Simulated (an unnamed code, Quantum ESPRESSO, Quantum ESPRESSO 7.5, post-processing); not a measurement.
## W(110), 5 layers: capacitance across a vacuum gap

Aim: potential against charge for W(110), 5 layers facing a metal electrode, and the capacitance that follows.

Calculated with Quantum ESPRESSO 7.5; plane-wave DFT, PBE, GBRV ultrasoft pseudopotentials (geometry by the unnamed code with PAW datasets; geometry under PBE).

Experimental background.

“Anisotropic work function of elemental crystals” (2019, arxiv:1902.07811) quotes from earlier work for W (clean (110) face): work function (clean (110) face) 5.25 eV.

Report form: the programs' logs are mostly left out.

## Step 1: The structure

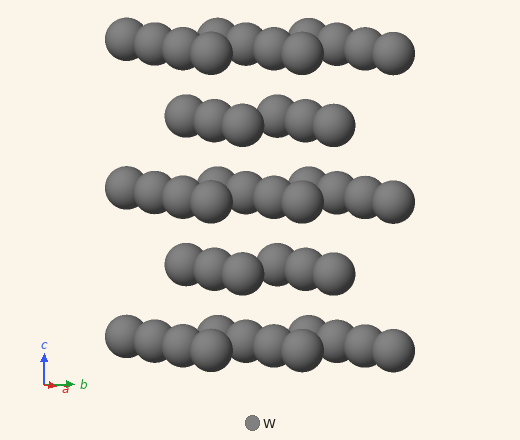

The starting structure, seen from the side, with the c axis up (tungsten grey). 3×2×1 cells are drawn. Some periodic images of atoms are drawn too.

The cell holds 5 atoms: 5 W. Its edges and angles: a = 2.737 Å, b = 2.737 Å, c = 23.938 Å, α = 90.0°, β = 90.0°, γ = 70.5°. It derives from W. Vacuum lies along c.

Coordinates:

```cif
data_structure
_symmetry_space_group_name_H-M 'P 1'
_symmetry_Int_Tables_number 1
_cell_length_a 2.7366
_cell_length_b 2.7366
_cell_length_c 23.9378
_cell_angle_alpha 90.000
_cell_angle_beta 90.000
_cell_angle_gamma 70.529
_cell_volume 169.02
loop_
_atom_site_label
_atom_site_type_symbol
_atom_site_fract_x
_atom_site_fract_y
_atom_site_fract_z
_atom_site_occupancy
W1 W 0.00000 0.00000 0.31331 1
W2 W 0.50000 0.50000 0.40666 1
W3 W 0.00000 0.00000 0.50000 1
W4 W 0.50000 0.50000 0.59334 1
W5 W 0.00000 0.00000 0.68669 1
```

## Step 2: Geometry from the unnamed code

The geometry comes first, from a plane-wave PAW code, so that the later runs on this slab share one structure.

Contents of input.yaml:

```yaml
crystal:
  lattice:
    - [2.2344574285, -1.58, 0.0]
    - [2.2344574285, 1.58, 0.0]
    - [0.0, 0.0, 23.9378297142]
  atoms:
    - { symbol: W, position: [0.0, 0.0, 0.3133116114] }
    - { symbol: W, position: [0.5, 0.5, 0.4066558057] }
    - { symbol: W, position: [0.0, 0.0, 0.5] }
    - { symbol: W, position: [0.5, 0.5, 0.5933441943] }
    - { symbol: W, position: [0.0, 0.0, 0.6866883886] }
kpoints:
  mp_grid: { grid: [10, 10, 1] }
hamiltonian:
  xc: pbe
scf:
  occupations: { method: fermi_dirac, width: 0.1 }
  convergence: { dr2_threshold: 1.0e-08 }
efield:
  axis: 3
  dipole_correction: true
  ramp_position: 0.97
  ramp_width: 0.04
relax:
  f_tol: 0.01
  constraints: [{ sites: [0, 1, 2] }]
output:
  write_potential: true
  write_density: true
  volumetric_format: npy
```

Started as:

```sh
dft run input.yaml --threads 4 --pin off --max-ram 8192MiB --backend cpu --events-out ev --progress --plain --runs-dir out
```

Run time: 34 s. Hardware: 4 threads of Arm Neoverse V1, shared host; peak memory 0.56 GiB.

Step by step:

```tsv
step	energy less that of the first step (eV)	largest force component (eV/Å)
1	0.0000	0.6855
2	0.0433	1.3540
3	-0.0140	0.0886
4	-0.0144	0.0049
```

Relaxation step 2 was tried and not accepted.

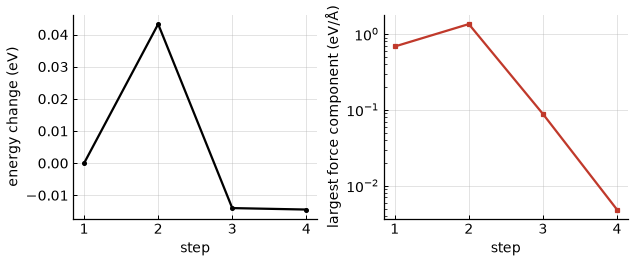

Energy and largest force along the relaxation.

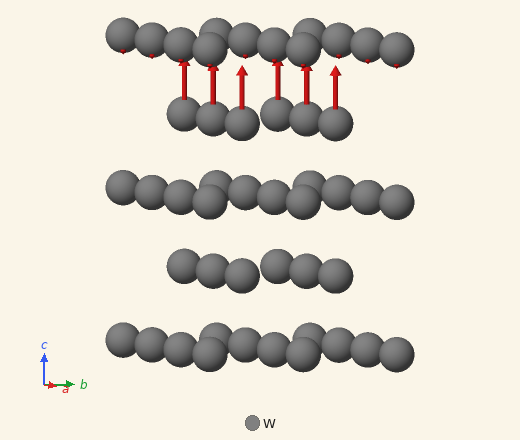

Displacements in the relaxation, exaggerated; the longest in the cell stands for 0.04 Å. 3×2×1 cells are drawn. Some periodic images of atoms are drawn too.

The atoms that moved most (Å):

```tsv
atom	dx	dy	dz	length
W4	0.000	0.000	0.040	0.040
```

The relaxed structure:

```cif
data_structure
_symmetry_space_group_name_H-M 'P 1'
_symmetry_Int_Tables_number 1
_cell_length_a 2.7366
_cell_length_b 2.7366
_cell_length_c 23.9378
_cell_angle_alpha 90.000
_cell_angle_beta 90.000
_cell_angle_gamma 70.529
_cell_volume 169.02
loop_
_atom_site_label
_atom_site_type_symbol
_atom_site_fract_x
_atom_site_fract_y
_atom_site_fract_z
_atom_site_occupancy
W1 W 0.00000 0.00000 0.31331 1
W2 W 0.50000 0.50000 0.40666 1
W3 W 0.00000 0.00000 0.50000 1
W4 W 0.50000 0.50000 0.59502 1
W5 W 0.00000 0.00000 0.68651 1
```

The relaxation lowers the energy by 3 meV an atom. Held were the atoms numbered 1, 2 and 3; the forces quoted are those on the free ones.

Numbers from this step:

* free energy: -51921.2396 eV
* energy at zero smearing: -51921.1714 eV
* smearing term TS: 0.1363 eV
* Fermi energy: 8.122 eV
* symmetry operations: 4
* work function of the upper face: 4.841 eV
* work function of the lower face: 4.899 eV
* dipole along the normal: 0.002279 e·Å

## Step 3: Self-consistent run: charge -0.0212 e

ESM with bc3 puts vacuum below and a metal electrode at the cell's upper end, z = c/2, which holds the counter charge and sets the zero of potential. tot_charge counts missing electrons, so a negative value adds electrons. The energies and forces that the log prints for charged cells are not used here.

Level of this step: plane-wave DFT, PBE, GBRV ultrasoft pseudopotentials (Quantum ESPRESSO 7.5).

Contents of q0.in:

```
&control
  prefix = 'q0'
  outdir = './out'
  pseudo_dir = './pseudo'
  calculation = 'scf'
  tprnfor = .true.
/
&system
  ibrav = 0
  nat = 5
  ntyp = 1
  ecutwfc = 40
  ecutrho = 200
  occupations = 'smearing'
  smearing = 'mv'
  degauss = 0.02
  assume_isolated = 'esm'
  esm_bc = 'bc3'
  tot_charge = -0.0212
/
&electrons
  conv_thr = 1e-08
  mixing_beta = 0.4
  electron_maxstep = 120
  mixing_mode = 'local-TF'
/
ATOMIC_SPECIES
  W   183.8400  w_pbe_v1.2.uspp.F.UPF
CELL_PARAMETERS angstrom
  2.23445742850000 -1.58000000000000 0.00000000000000
  2.23445742850000 1.58000000000000 0.00000000000000
  0.00000000000000 0.00000000000000 23.93782971420000
ATOMIC_POSITIONS crystal
  W   0.000000000000 0.000000000000 -0.165711356364
  W   0.500000000000 0.500000000000 -0.072367162064
  W   0.000000000000 0.000000000000 0.020977032236
  W   0.500000000000 0.500000000000 0.115999558582
  W   0.000000000000 0.000000000000 0.207486237877
K_POINTS automatic
  10 10 1 0 0 0
```

Started as:

```sh
OMP_NUM_THREADS=1 mpirun -n 4 pw.x -nk 4 -in q0.in > q0.out
```

Hardware: 4 MPI ranks.

Numbers from this step:

```
Fermi energy                                                   : -2.160 eV
vacuum line at the lower end of the cell, over the Fermi level : 4.901 eV
slope of the potential above                                   : -0.5400 eV/Å
vacuum line at the upper end of the cell, over the Fermi level : 2.162 eV
```

The potential energy, planar mean oscillates, so the rows of the table below give means over windows of 2.27 Å about each position, cut where the curve ends. Its maxima inside the range that stand out by 2 % of the span (Å: eV): -2.9: -2.83, -0.7: -3.09, 1.7: -2.63, 3.9: -3.26, 7.4: 4.36. Its minima: -4.0: -15.3, -1.8: -15.9, 0.6: -15.8, 2.8: -15.9, 5.0: -15.3.

Electrostatic potential energy of an electron; zero at the Fermi level. Table of potential energy, planar mean by z; means over each step:

```tsv
z (Å)	potential energy, planar mean (eV)
-10.84	4.90
-8.57	4.90
-6.30	4.14
-4.03	-8.96
-1.76	-9.72
0.51	-9.66
2.78	-9.73
5.05	-8.94
7.32	3.85
9.59	3.44
```

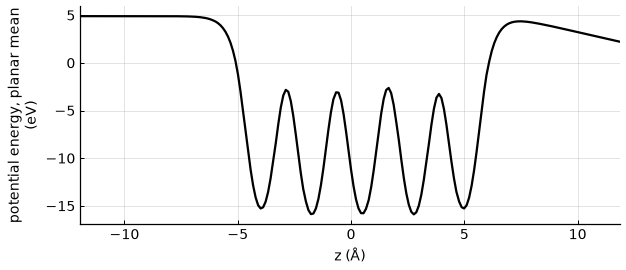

Potential energy, planar mean against z.

The run needed 33 iterations to bring the estimated error under 1e-08 Ry.

Inside the slab this potential holds the local part of the pseudopotentials, which can be repulsive at the nuclei; only its value in the vacuum has a meaning of its own.

Gauss's law asks for a slope of 180.95 q/A = -0.543 eV/Å in the gap; the run gives -0.540.

## Step 4: Ground state: charge -0.0106 e

The charge is stepped; where the run before has converged, its density is the start.

q1.in is the input of step 3 with these lines changed:

```diff
@@ -1,3 +1,3 @@
 &control
-  prefix = 'q0'
+  prefix = 'q1'
   outdir = './out'
@@ -18,3 +18,3 @@
   esm_bc = 'bc3'
-  tot_charge = -0.0212
+  tot_charge = -0.0106
 /
@@ -25,2 +25,3 @@
   mixing_mode = 'local-TF'
+  startingpot = 'file'
 /
```

Started as:

```sh
cp -r out/q0.save out/q1.save
OMP_NUM_THREADS=1 mpirun -n 4 pw.x -nk 4 -in q1.in > q1.out
```

Read from the output:

```
Fermi energy                                                   : -3.486 eV
vacuum line at the lower end of the cell, over the Fermi level : 4.903 eV
slope of the potential above                                   : -0.2700 eV/Å
vacuum line at the upper end of the cell, over the Fermi level : 3.487 eV
```

The electrode's potential over the Fermi level goes from 2.162 to 3.487 eV, the far face's from 4.901 to 4.903 eV.

## Step 5: SCF with pw.x

q2.in is the input of step 4 with these lines changed:

```diff
@@ -1,3 +1,3 @@
 &control
-  prefix = 'q1'
+  prefix = 'q2'
   outdir = './out'
@@ -18,3 +18,3 @@
   esm_bc = 'bc3'
-  tot_charge = -0.0106
+  tot_charge = 0.0
 /
```

Started as:

```sh
cp -r out/q1.save out/q2.save
OMP_NUM_THREADS=1 mpirun -n 4 pw.x -nk 4 -in q2.in > q2.out
```

Numbers from this step:

```
Fermi energy                                                   : -4.837 eV
vacuum line at the lower end of the cell, over the Fermi level : 4.897 eV
slope of the potential above                                   : 6.47e-5 eV/Å
vacuum line at the upper end of the cell, over the Fermi level : 4.837 eV
```

The run needed 30 iterations to bring the estimated error under 1e-08 Ry.

The electrode's potential over the Fermi level goes from 3.487 to 4.837 eV, the far face's from 4.903 to 4.897 eV.

## Step 6: SCF with pw.x: charge 0.0106 e

q3.in is the input of step 5 with these lines changed:

```diff
@@ -1,3 +1,3 @@
 &control
-  prefix = 'q2'
+  prefix = 'q3'
   outdir = './out'
@@ -18,3 +18,3 @@
   esm_bc = 'bc3'
-  tot_charge = 0.0
+  tot_charge = 0.0106
 /
```

Started as:

```sh
cp -r out/q2.save out/q3.save
OMP_NUM_THREADS=1 mpirun -n 4 pw.x -nk 4 -in q3.in > q3.out
```

Hardware: 4 MPI ranks.

Numbers from this step:

```
Fermi energy                                                   : -6.205 eV
vacuum line at the lower end of the cell, over the Fermi level : 4.895 eV
slope of the potential above                                   : 0.2701 eV/Å
vacuum line at the upper end of the cell, over the Fermi level : 6.204 eV
```

The electrode's potential over the Fermi level goes from 4.837 to 6.204 eV, the far face's from 4.897 to 4.895 eV.

## Step 7: SCF with pw.x: charge 0.0212 e

q4.in is the input of step 6 with these lines changed:

```diff
@@ -1,3 +1,3 @@
 &control
-  prefix = 'q3'
+  prefix = 'q4'
   outdir = './out'
@@ -18,3 +18,3 @@
   esm_bc = 'bc3'
-  tot_charge = 0.0106
+  tot_charge = 0.0212
 /
```

Started as:

```sh
cp -r out/q3.save out/q4.save
OMP_NUM_THREADS=1 mpirun -n 4 pw.x -nk 4 -in q4.in > q4.out
```

Numbers from this step:

- Fermi energy: -7.588 eV
- vacuum line at the lower end of the cell, over the Fermi level: 4.896 eV
- slope of the potential above: 0.5402 eV/Å
- vacuum line at the upper end of the cell, over the Fermi level: 7.586 eV

The electrode's potential over the Fermi level goes from 6.204 to 7.586 eV, the far face's from 4.895 to 4.896 eV.

## Step 8: SCF with pw.x: charge 0.0424 e

q5.in is the input of step 7 with these lines changed:

```diff
@@ -1,3 +1,3 @@
 &control
-  prefix = 'q4'
+  prefix = 'q5'
   outdir = './out'
@@ -18,3 +18,3 @@
   esm_bc = 'bc3'
-  tot_charge = 0.0212
+  tot_charge = 0.0424
 /
```

Started as:

```sh
cp -r out/q4.save out/q5.save
OMP_NUM_THREADS=1 mpirun -n 4 pw.x -nk 4 -in q5.in > q5.out
```

This step gave:

| Item | Value |
| --- | --- |
| Fermi energy | -10.39 eV |
| vacuum line at the lower end of the cell, over the Fermi level | 4.893 eV |
| slope of the potential above | 1.080 eV/Å |
| vacuum line at the upper end of the cell, over the Fermi level | 10.39 eV |

The electrode's potential over the Fermi level goes from 7.586 to 10.388 eV, the far face's from 4.896 to 4.893 eV.

Gauss's law asks for a slope of 180.95 q/A = 1.087 eV/Å in the gap; the run gives 1.080.

Each curve counts from the Fermi level of its own run.

The potential energy (potential at -0.0212 e) oscillates, so the rows of the table below give means over windows of 2.27 Å about each position, cut where the curve ends. Its maxima inside the range that stand out by 2 % of the span (Å: eV): -2.9: -2.83, -0.7: -3.09, 1.7: -2.63, 3.9: -3.26, 7.4: 4.36. Its minima: -4.0: -15.3, -1.8: -15.9, 0.6: -15.8, 2.8: -15.9, 5.0: -15.3.

The runs together. Table of potential energy by z; means over each step:

```tsv
z (Å)	potential at -0.0212 e (eV)	potential at -0.0106 e (eV)	potential at 0 e (eV)	potential at 0.0106 e (eV)	potential at 0.0212 e (eV)	potential at 0.0424 e (eV)
-10.84	4.90	4.90	4.90	4.90	4.90	4.89
-8.57	4.90	4.90	4.89	4.89	4.89	4.89
-6.30	4.14	4.15	4.14	4.14	4.14	4.14
-4.03	-8.96	-8.95	-8.96	-8.96	-8.95	-8.95
-1.76	-9.72	-9.72	-9.72	-9.72	-9.72	-9.72
0.51	-9.66	-9.66	-9.67	-9.67	-9.67	-9.67
2.78	-9.73	-9.73	-9.73	-9.73	-9.73	-9.74
5.05	-8.94	-8.95	-8.95	-8.95	-8.96	-8.97
7.32	3.85	3.99	4.14	4.30	4.47	4.83
9.59	3.44	4.13	4.83	5.56	6.30	7.81
```

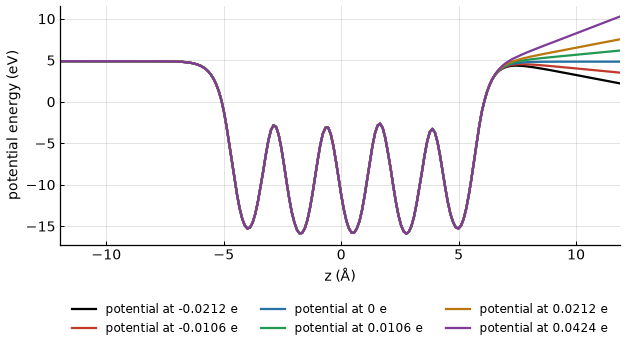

Potential energy, plotted against z.

## Step 9: Potential against charge, and the capacitance

Read from the output:

```
mean capacitance (straight-line fit) : 1.753 μF/cm²
effective gap ε₀/C                   : 5.050 Å
```

The electrode's potential less the Fermi level by charge of the slab:

```tsv
charge of the slab (1e13 e/cm²)	electrode's potential less the Fermi level (eV)
-3.00	2.16
-1.50	3.49
0.00	4.84
1.50	6.20
3.00	7.59
6.00	10.4
```

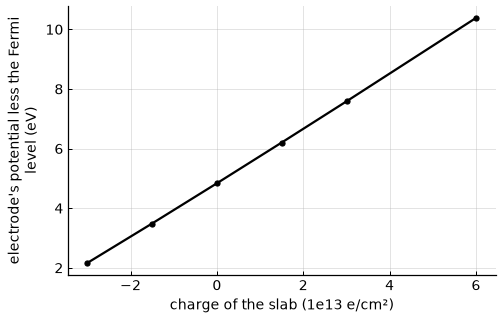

Electrode's potential less the Fermi level, plotted against charge of the slab.

Table of differential capacitance by charge of the slab:

```tsv
charge of the slab (1e13 e/cm²)	differential capacitance (μF/cm²)
-2.25	1.82
-0.75	1.78
0.75	1.76
2.25	1.74
4.50	1.72
```

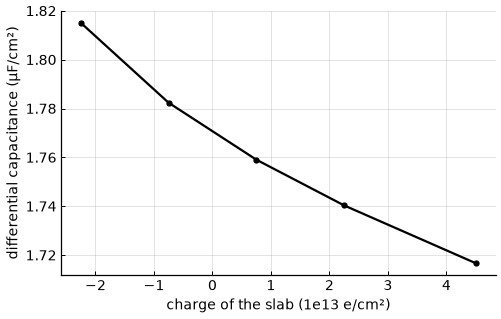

Differential capacitance against charge of the slab.

## Step 10: Self-consistent run: constant Fermi level -4.5 eV

GC-SCF turns the question round: the Fermi level is set (gcscf_mu, against the electrode) and the charge is found.

mu0.in is the input of step 8 with these lines changed:

```diff
@@ -1,3 +1,3 @@
 &control
-  prefix = 'q5'
+  prefix = 'mu0'
   outdir = './out'
@@ -18,10 +18,14 @@
   esm_bc = 'bc3'
-  tot_charge = 0.0424
+  lgcscf = .true.
+  gcscf_mu = -4.5
+  gcscf_conv_thr = 0.001
 /
 &electrons
-  conv_thr = 1e-08
-  mixing_beta = 0.4
-  electron_maxstep = 120
-  mixing_mode = 'local-TF'
-  startingpot = 'file'
+  conv_thr = 1e-09
+  mixing_beta = 0.2
+  electron_maxstep = 160
+  mixing_mode = 'TF'
+  diagonalization = 'rmm-davidson'
+  diago_rmm_conv = .false.
+  diago_full_acc = .true.
 /
```

Started as:

```sh
OMP_NUM_THREADS=1 mpirun -n 4 pw.x -nk 4 -in mu0.in > mu0.out
```

Numbers from this step:

- Fermi energy: -4.500 eV
- charge found by GC-SCF: -0.002626 e
- vacuum line at the lower end of the cell, over the Fermi level: 4.892 eV
- slope of the potential above: -0.06685 eV/Å
- vacuum line at the upper end of the cell, over the Fermi level: 4.500 eV

The potential energy, planar mean oscillates, so the rows of the table below give means over windows of 2.22 Å about each position, cut where the curve ends. Its maxima inside the range that stand out by 2 % of the span (Å: eV): -2.9: -2.83, -0.7: -3.10, 1.7: -2.64, 3.9: -3.26. Its minima: -4.0: -15.3, -1.8: -15.9, 0.6: -15.8, 2.8: -15.9, 5.0: -15.3.

Electrostatic potential energy of an electron; zero at the Fermi level. Potential energy, planar mean against z; means over each step:

```tsv
z (Å)	potential energy, planar mean (eV)
-10.86	4.89
-8.64	4.89
-6.42	4.36
-4.20	-8.75
-1.98	-9.84
0.24	-9.84
2.46	-9.75
4.68	-9.57
6.90	2.98
9.12	4.68
11.34	4.56
```

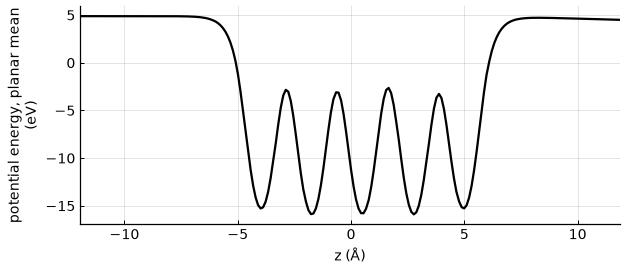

Potential energy, planar mean against z.

Gauss's law asks for a slope of 180.95 q/A = -0.067 eV/Å in the gap; the run gives -0.067.

[end of part 1 of 2]

[Logs are printed without paths, hosts, clocks, repeated set-up lines and the standing remarks that a program may print on its own settings, such as how far it seeks lower states.]

[Hosts, paths, dates, database ids (printed as entryN), source tags and the programs' standing remarks are cut or masked in the printed files.]

[Maps of the electrostatic potential energy from the unnamed code leave out the sawtooth potential of an applied field or a dipole correction, so their vacuum need not be flat; planar profiles and work functions include it.]
